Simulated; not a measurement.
## C: single-point calculation

System: C (slab, 11 atoms in the cell).
Method: DFT PBE+D3(BJ), scalar-relativistic, plane waves, PAW, no spin polarisation.

The structure derives from an entry of the Crystallography Open Database. It belongs to a series of runs on one base structure; here: C lifted by +1.20 A from its best place.

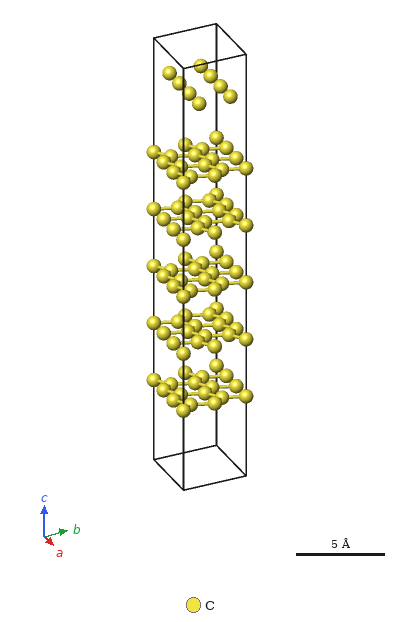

Fig. 1: The structure as given in the input (ball-and-stick view of the 3 × 2 repeat of the cell, with the vacuum cut short, seen slightly off an axis). An atom can appear more than once, as a periodic image.

Input:
```yaml
crystal:
  lattice:
    - [2.4649796655, 0.0, 0.0]
    - [-1.2324898327, 2.1347350101, 0.0]
    - [0.0, 0.0, 32.4768654965]
  atoms:
    - { symbol: C, position: [0.0, 0.0, 0.2617247725] }
    - { symbol: C, position: [0.6666666667, 0.3333333334, 0.2617247653] }
    - { symbol: C, position: [0.0, 0.0, 0.3654668137] }
    - { symbol: C, position: [0.3333333333, 0.6666666667, 0.3654668064] }
    - { symbol: C, position: [0.0, 0.0, 0.4692088548] }
    - { symbol: C, position: [0.6666666667, 0.3333333334, 0.4692088475] }
    - { symbol: C, position: [0.0, 0.0, 0.5729508958] }
    - { symbol: C, position: [0.3333333333, 0.6666666667, 0.5729508886] }
    - { symbol: C, position: [0.0, 0.0, 0.676692937] }
    - { symbol: C, position: [0.6666666667, 0.3333333334, 0.6766929298] }
    - { symbol: C, position: [0.0, 0.5, 0.8138294671] }
basis:
  ecutwfc: 420
kpoints:
  mp_grid: { grid: [12, 12, 1] }
hamiltonian:
  xc: pbe
  dispersion: d3bj
scf:
  occupations: { method: gaussian, width: 0.1 }
output:
  forces: true
  stress: true
  eigenvalues: true
  write_density: true
  write_potential: true
  elf: true
  volumetric_format: npy
efield:
  axis: 3
  dipole_correction: true
  ramp_width: 0.04
```

Run as:
```bash
dft run input.yaml --threads 2 --pin off --max-ram 5120MiB --backend cpu --events-out ev --progress --plain --runs-dir out
```

Log:
```
Engine: dft, x86_64-unknown-linux-gnu
Pseudopotentials: kind: paw
Pseudopotential: C, paw, valence charge 4, recommended cutoff 420 eV (normal), C.paw
Functional definition: PBE
  parameter kappa = 0.804
  parameter beta = 0.06672455060314922
  exchange = pbe_x(kappa = kappa, mu = beta*pi^2/3)
  correlation = pbe_c(beta = beta)
Crystal: 11 atoms, lattice volume = 170.896 Å³
Basis set: ecut = 420 eV, 3223 PW (Γ), exchange–correlation on 36×36×450 points (8 copies of the dense FFT grid, shifted against one another)
Bands: 33, of which v1, the nominal top of the filled ones, is band 22 counted from 1 (21 counted from 0)
Symmetry: 2 space group operations
Space group: Cm (ITA 8), of the structure as read, at distance tolerance 5.5e-5 Å
k-points: 43 of 144 (time reversal used)
Non-local potential: C, projectors of the file, l = 0: 2, l = 1: 2, l = 2: 1
PAW form: soft (Blöchl's): semilocal exchange-correlation on the pseudo side does not see the compensation charge
PAW one-centre angular grid: C, 110 points (default); XC on 64 Gauss nodes
Initial density: superposition of atomic densities (neutral atoms: chi_scale 0, normalization atom), corrected by the library's trained network
Initial wavefunctions: pseudopotential atomic-orbital guess
Functional: x = pbe(κ = 0.804, μ = 0.2195149727645171), c = pbe(β = 0.06672455060314922)
SCF iter   1: F=—  HF=-2756.235674 eV  |F-HF|=—  |Δ(HF+E_count)|=         —  Δρ=8.23e-3  dr2=3.96e0  ethr=1.77e-3  p=-0.001 e·Å  D=-1.07e-3 V/Å  ΔV_dip=0.03 eV  dr2_dipole=3.54e0  V_vac-E_F(+/−)=5.50/5.47 eV  ⟨swp⟩=11.1  Hψ=8229  notcnv=0  defer=46
efield: sawtooth ramp at fractional position 0.0178 (placed from the atoms, in the widest stretch of the axis that holds none; the zero of the levels goes with the place), width 0.0400; the density the first Hamiltonian is built on has a dipole p = -0.001 e·Å; the dipole correction subtracts the counter field D = -1.07e-3 V/Å, which shifts the + side's vacuum level by +0.03 eV against the − side's; the planar-averaged density in the ramp window peaks in size at 8.2e-5 e/Å³
preconditioner: auto → LDOS  [metal: Δε(μ)=0.011 eV  Ē_g=13.890 eV  σ=0.100 eV  W_gap=0.06  n_scr=22 (ndim 8)  ℏωp=18.8 eV  f_vac=0.378  D(μ)=1.59/eV (n_scr^D=12)  β→1.0]
SCF iter   2: F=—  HF=-2756.143841 eV  |F-HF|=—  |Δ(HF+E_count)|=   9.18e-2  Δρ=5.32e-3  dr2=7.16e-1  ethr=1.77e-3  p=-0.038 e·Å  D=-3.99e-2 V/Å  ΔV_dip=1.30 eV  dr2_dipole=6.72e-1  V_vac-E_F(+/−)=5.83/4.53 eV  ⟨swp⟩=2.3  Hψ=1979  notcnv=0  defer=120
SCF iter   3: F=—  HF=-2756.121617 eV  |F-HF|=—  |Δ(HF+E_count)|=   2.22e-2  Δρ=3.12e-3  dr2=8.81e-2  ethr=1.63e-3  p=-0.056 e·Å  D=-5.97e-2 V/Å  ΔV_dip=1.94 eV  dr2_dipole=5.42e-3  V_vac-E_F(+/−)=6.08/4.14 eV  ⟨swp⟩=2.1  Hψ=1824  notcnv=0  defer=130
SCF iter   4: F=—  HF=-2756.124318 eV  |F-HF|=—  |Δ(HF+E_count)|=   2.70e-3  Δρ=2.95e-3  dr2=1.02e-1  ethr=2.00e-4  p=-0.045 e·Å  D=-4.77e-2 V/Å  ΔV_dip=1.55 eV  dr2_dipole=1.93e-2  V_vac-E_F(+/−)=6.18/4.63 eV  ⟨swp⟩=2.9  Hψ=2420  notcnv=0  defer=136
SCF iter   5: F=—  HF=-2756.111648 eV  |F-HF|=—  |Δ(HF+E_count)|=   1.27e-2  Δρ=6.21e-4  dr2=2.62e-3  ethr=2.00e-4  p=-0.057 e·Å  D=-6.00e-2 V/Å  ΔV_dip=1.95 eV  dr2_dipole=1.91e-3  V_vac-E_F(+/−)=6.18/4.24 eV  ⟨swp⟩=1.9  Hψ=1781  notcnv=0  defer=134
SCF iter   6: F=—  HF=-2756.111655 eV  |F-HF|=—  |Δ(HF+E_count)|=   6.95e-6  Δρ=3.30e-4  dr2=2.63e-3  ethr=5.96e-6  p=-0.055 e·Å  D=-5.82e-2 V/Å  ΔV_dip=1.89 eV  dr2_dipole=3.74e-3  V_vac-E_F(+/−)=6.19/4.30 eV  ⟨swp⟩=2.3  Hψ=1928  notcnv=0  defer=133
SCF iter   7: F=—  HF=-2756.111951 eV  |F-HF|=—  |Δ(HF+E_count)|=   2.96e-4  Δρ=6.57e-4  dr2=2.05e-2  ethr=5.96e-6  p=-0.059 e·Å  D=-6.20e-2 V/Å  ΔV_dip=2.01 eV  dr2_dipole=2.61e-2  V_vac-E_F(+/−)=6.23/4.22 eV  ⟨swp⟩=1.2  Hψ=1279  notcnv=0  defer=133  recentre
SCF iter   8: F=—  HF=-2756.111676 eV  |F-HF|=—  |Δ(HF+E_count)|=   2.75e-4  Δρ=2.87e-4  dr2=5.56e-3  ethr=5.96e-6  p=-0.056 e·Å  D=-5.94e-2 V/Å  ΔV_dip=1.93 eV  dr2_dipole=5.45e-3  V_vac-E_F(+/−)=6.21/4.28 eV  ⟨swp⟩=1.0  Hψ=1259  notcnv=0  defer=133
SCF iter   9: F=—  HF=-2756.111616 eV  |F-HF|=—  |Δ(HF+E_count)|=   6.03e-5  Δρ=1.89e-4  dr2=1.33e-3  ethr=5.96e-6  p=-0.057 e·Å  D=-6.04e-2 V/Å  ΔV_dip=1.96 eV  dr2_dipole=8.64e-4  V_vac-E_F(+/−)=6.23/4.27 eV  ⟨swp⟩=1.0  Hψ=1295  notcnv=0  defer=133
SCF iter  10: F=—  HF=-2756.111598 eV  |F-HF|=—  |Δ(HF+E_count)|=   1.74e-5  Δρ=2.88e-5  dr2=4.37e-6  ethr=3.03e-6  p=-0.057 e·Å  D=-6.03e-2 V/Å  ΔV_dip=1.96 eV  dr2_dipole=2.60e-6  V_vac-E_F(+/−)=6.23/4.27 eV  ⟨swp⟩=1.0  Hψ=1259  notcnv=0  defer=133
SCF iter  11: F=—  HF=-2756.111545 eV  |F-HF|=—  |Δ(HF+E_count)|=   5.37e-5  Δρ=2.04e-5  dr2=7.70e-6  ethr=9.94e-9  p=-0.057 e·Å  D=-6.05e-2 V/Å  ΔV_dip=1.96 eV  dr2_dipole=5.87e-6  V_vac-E_F(+/−)=6.24/4.27 eV  ⟨swp⟩=2.1  Hψ=1971  notcnv=0  defer=133
SCF iter  12: F=—  HF=-2756.111544 eV  |F-HF|=—  |Δ(HF+E_count)|=   2.78e-7  Δρ=8.42e-6  dr2=8.76e-7  ethr=9.94e-9  p=-0.057 e·Å  D=-6.05e-2 V/Å  ΔV_dip=1.96 eV  dr2_dipole=6.75e-7  V_vac-E_F(+/−)=6.24/4.27 eV  ⟨swp⟩=1.0  Hψ=1259  notcnv=0  defer=133
SCF iter  13: F=-2756.111544 eV  HF=-2756.111544 eV  |F-HF|=3.82e-9  |Δ(HF+E_count)|=   3.17e-9  Δρ=2.67e-6  dr2=1.95e-8  ethr=2.27e-10  p=-0.057 e·Å  D=-6.05e-2 V/Å  ΔV_dip=1.96 eV  dr2_dipole=5.70e-9  V_vac-E_F(+/−)=6.24/4.27 eV  ⟨swp⟩=41.5  Hψ=13967  notcnv=0
the search or the solves at the SCF's close seem to have found levels that the self-consistency loop had missed (the run counts 1). By its estimate they hold under 1e-12 electrons; where the run keeps them, the occupations were computed again with them
SCF 1 converged in 13 iterations: F = -2756.111544 eV  dr2 = 1.95e-8
  greatest PAW one-centre occupation: 0.770 electrons in one spin orbital (limit 2), on the C atom at site 10 (counted from 0), in its partial waves of l = 0
```

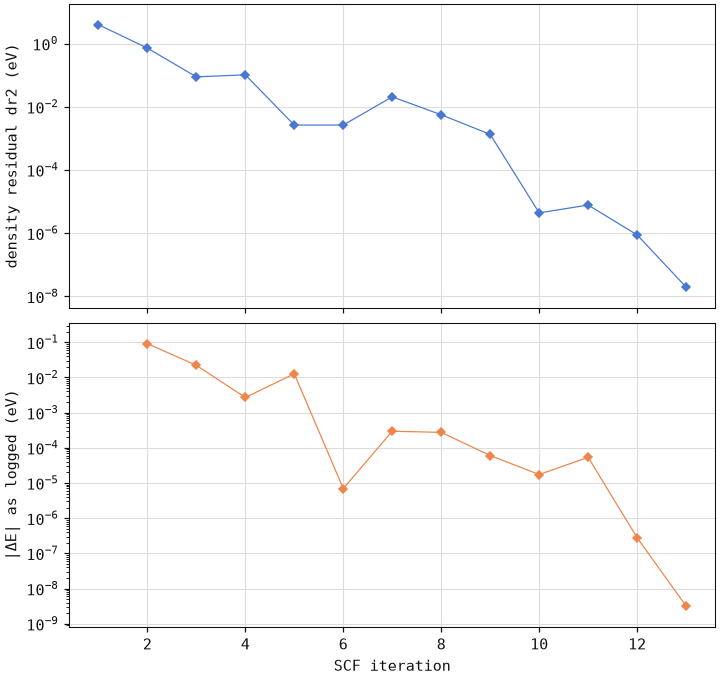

Fig. 2: Convergence of the self-consistent field: density residual dr2 and size of the energy change against the SCF iteration. The residual comes down, with one marked jump up, by a factor of about 8, at step 7.

```
WARN: The output density's exchange-correlation potential varies sharply where the density is thin. Do not read a vacuum level from v_tot or v_xc, or from such a field of the output density. On a cell that repeats whose density bears no net charge and no dipole along the vacuum's axis use v_es (v_loc + v_h of the components); under efield.dipole_correction with no amplitude use v_es + v_field, which holds any external_charges[].barrier, or the levels of the report's work_function block, which leave it out; under a non-zero efield.amplitude the vacuum is tilted and has no level; on a cell that repeats and bears such a dipole with no correction it is tilted too, and efield.dipole_correction with no amplitude gives each side of its ramp a level where efield: is served; in a cell that repeats whose density bears a net charge (total_charge, or a fill off its count) it is curved and has none; of a slab under crystal.periodic whose density bears no net charge use v_es, which has a level on each side, short of where the two are joined; of another it falls or rises all the way out and has none; of a slab beside external_charges read slab_vacuum_level instead, which it has where they leave it neutral. The grid or the basis barely resolves most such structure, and the values can differ between equally converged runs; as a rule a tighter scf.convergence.dr2_threshold does not remove it. Where the density itself ripples (under the LDA too) a higher basis.ecutwfc lessens it. The files hold the spikes' plane waves up to the density's cutoff. Files: v_tot_of_output_density and the like, and their columns of v_z.tsv (output.write_potential); v_xc_of_output_density and the like, and their columns of v_comp_z.tsv (output.write_potential_components). Measured: with its Gaussian average of σ = 0.25 Å subtracted twice, the exchange-correlation potential is over 0.1 eV at 23 of the grid points where the equally averaged density (valence and model cores) is under 1e-3 e/Å³, and 0.468 eV at the most among them, at an averaged density of 5.4e-7 e/Å³. The input density's (outcome.potential() and, of a run that writes arrays, v_tot and v_xc) is over 0.1 eV, so measured, at 57 points of its own thin density, 0.133 eV at the most. See output.write_potential in the manual, Limitations
SCF converged after 13 iterations
Free energy (F): -2756.111544 eV
Harris-Foulkes:  -2756.111544 eV  (|F-HF|=3.82e-9)
Internal energy: -2756.102080 eV  (E = F + TS)
E sigma→0 (E₀):  -2756.106812 eV
Entropy (-TS):   -0.009464 eV (-0.860 meV/atom)
Fermi energy:    1.656001 eV
Dipole field:    D = -0.060370 V/Å  (p = -0.057015 e·Å, saw-weighted, corrected)
Work function:   Φ+ = 6.2352 eV   Φ− = 4.2746 eV
Levels:          The Fermi level and band energies are counted from a zero that moves with the ramp; work functions are not
--- Per-component energies (eV) ---
  E_band       = -310.738138
  E_kinetic    = 978.058807
  E_local      = -32028.515047  (includes V_loc(G=0)·N_el)
  E_nonlocal   = 301.736871
  E_hartree    = 15579.532890
  E_xc         = -522.453233
  E_vxc        = -646.251935  (∫ρ·V_xc dr)
  E_paw        = -1090.238837  (= ΣΔE_a)
  E_vpaw       = -71.616308  (= ΣTr[D̂ρ^β])
  E_aug_tail   = 0.000076  (compensation charges beyond the density's cutoff)
  E_efield     = 0.001721  (sawtooth field / dipole correction)
  E_vefield    = -3.209087  (∫n·V_field dr)
  E_ewald      = 14027.304403
  E_disp       = -1.529731  (pairwise vdW)
  E_smearing   = -0.009464  (= −TS)
  E_closure    = -0.000000  (closes the sum)
  Σ components = -2756.111544   (vs F -2756.111544, Δ=0.00e0)
--- Forces (eV/Å), atoms counted from 1 ---
  atom   1  C      0.00000098     0.00000057     0.01001259
  atom   2  C     -0.00000114    -0.00000066    -0.01169292
  atom   3  C     -0.00000079    -0.00000046    -0.00186419
  atom   4  C      0.00000083     0.00000048     0.00334920
  atom   5  C      0.00000422     0.00000244     0.00195352
  atom   6  C     -0.00000432    -0.00000249    -0.00045746
  atom   7  C     -0.00000071    -0.00000041    -0.00085819
  atom   8  C     -0.00000053    -0.00000030    -0.00445663
  atom   9  C      0.00006627     0.00003826     0.01254315
  atom  10  C      0.00018988     0.00010963     0.03098969
  atom  11  C     -0.00025478    -0.00014710    -0.03948944
  max |Σ_I F_I| component: 2.93e-5 eV/Å
--- Stress (GPa, compression-positive) ---
       -3.545201       0.000184      -0.001061
        0.000184      -3.545413      -0.000613
       -0.001061      -0.000613      -0.158637
  P = ⅓ Tr σ = -2.4164 GPa (-24.164 kbar)
--- Band table (eV; the first three rows and the last of 43) ---
  k-point 0: bands = ["-17.9683", "-17.9023", "-17.8191", "-17.7422", "-17.6587", "-9.8815", "-6.7175", "-6.3776", "-5.9095", "-5.4140", "-5.0454", "-1.3766", "-1.3766", "-1.3615", "-1.3615", "-1.3514", "-1.3514", "-1.3327", "-1.3327", "-1.2219", "-1.2219", "-0.2843", "5.2375", "6.1754", "6.6844", "6.9442", "6.9442", "7.1799", "7.5093", "8.2947", "8.9938", "9.9428", "9.9966"]
  k-point 1: bands = ["-17.8031", "-17.7376", "-17.6552", "-17.5791", "-17.4956", "-9.7068", "-6.5169", "-6.1788", "-5.7135", "-5.2212", "-4.8557", "-2.0310", "-2.0171", "-2.0004", "-1.9837", "-1.8730", "-1.7172", "-1.7030", "-1.6886", "-1.6713", "-1.5607", "-0.1226", "5.4584", "6.3763", "6.4442", "6.7987", "6.8965", "7.3943", "7.7225", "8.4874", "9.1976", "10.0172", "10.0514"]
  k-point 2: bands = ["-17.3091", "-17.2454", "-17.1651", "-17.0915", "-17.0078", "-9.1871", "-5.9193", "-5.5871", "-5.1309", "-4.6491", "-4.2928", "-3.6792", "-3.6627", "-3.6355", "-3.6184", "-3.5101", "-2.5141", "-2.5001", "-2.4808", "-2.4646", "-2.3544", "0.3473", "5.0936", "6.1202", "6.4218", "6.9875", "7.5267", "8.0362", "8.3595", "9.0542", "9.7480", "9.9488", "10.0384"]
  k-point 42: bands = ["-12.6519", "-12.6225", "-12.5841", "-12.5604", "-12.4524", "-11.6006", "-11.5830", "-11.5504", "-11.5272", "-11.4183", "-5.1645", "-4.7744", "-4.7593", "-4.7347", "-4.7183", "-4.6090", "-1.7234", "-1.0291", "-0.8532", "-0.6532", "-0.4961", "-0.4009", "3.0018", "3.1719", "3.2351", "3.3888", "3.6074", "3.7856", "5.1090", "8.9075", "8.9929", "9.0995", "9.2006"]
```

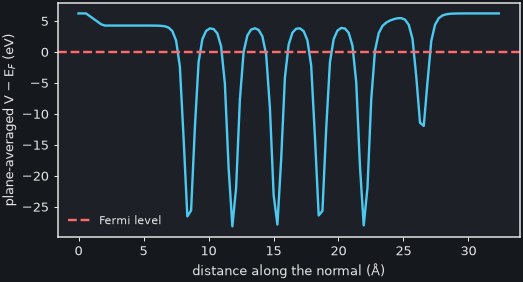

Fig. 3: Plane average of the electrostatic potential energy of an electron across the cell, from the Fermi level. The vacuum level lies 6.24 eV above the Fermi level on the upper side and 4.27 eV on the lower.

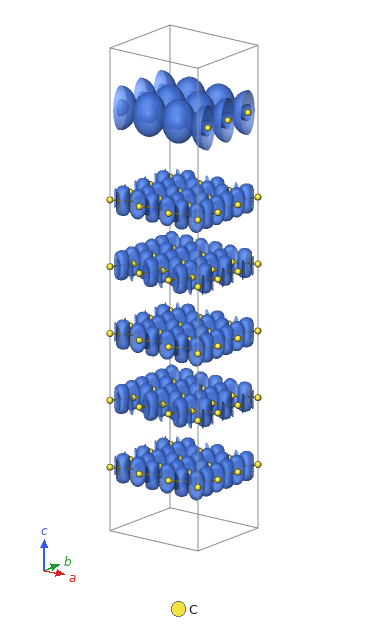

Fig. 4: Isosurface of the ELF at 0.75 (blue), seen slightly off an axis. Only the valence region is drawn (cores and ρ < 0.01 e/Å³ removed). Sticks mark near contacts. Values along the shortest contacts: C–C (1.42 Å): the ELF peaks at about 0.95 between the atoms, which marks localised, shared-pair bonding. In a PAW calculation such maps are meaningful between the atoms, not at the nuclei.

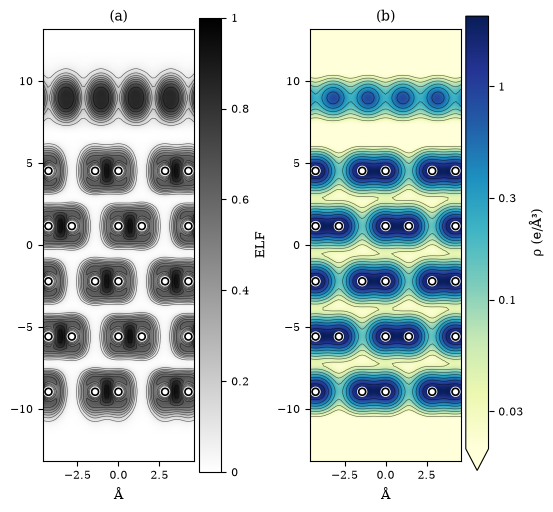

Fig. 5: (a) electron localisation function; (b) valence charge density (pseudo) on the (110) plane of the calculation cell, a cut from vacuum to vacuum. Circles mark the nuclei in the plane (C). The density dies away to nearly zero in the vacuum.

Summary:

| quantity | value |
| --- | --- |
| outcome | converged |
| electrons treated | 44 |
| free energy | −2756.1115 eV |
| work function, top face | 6.24 eV |
| work function, bottom face | 4.27 eV |
| Fermi energy | 1.656 eV |
| gap on the k-point mesh | 0.01 eV |
| work function (upper face) | 6.24 eV |
| largest force (length of the vector) | 0.039 eV/Å |
| hardware | 2 threads of Intel Xeon (Sapphire Rapids), 32 GiB of memory available, shared host |
| wall time | 18 s (CPU time 35 s) |
| peak memory | 0.53 GiB |

Notes:

The program warns: the exchange-correlation potential is rough where the density is thin.
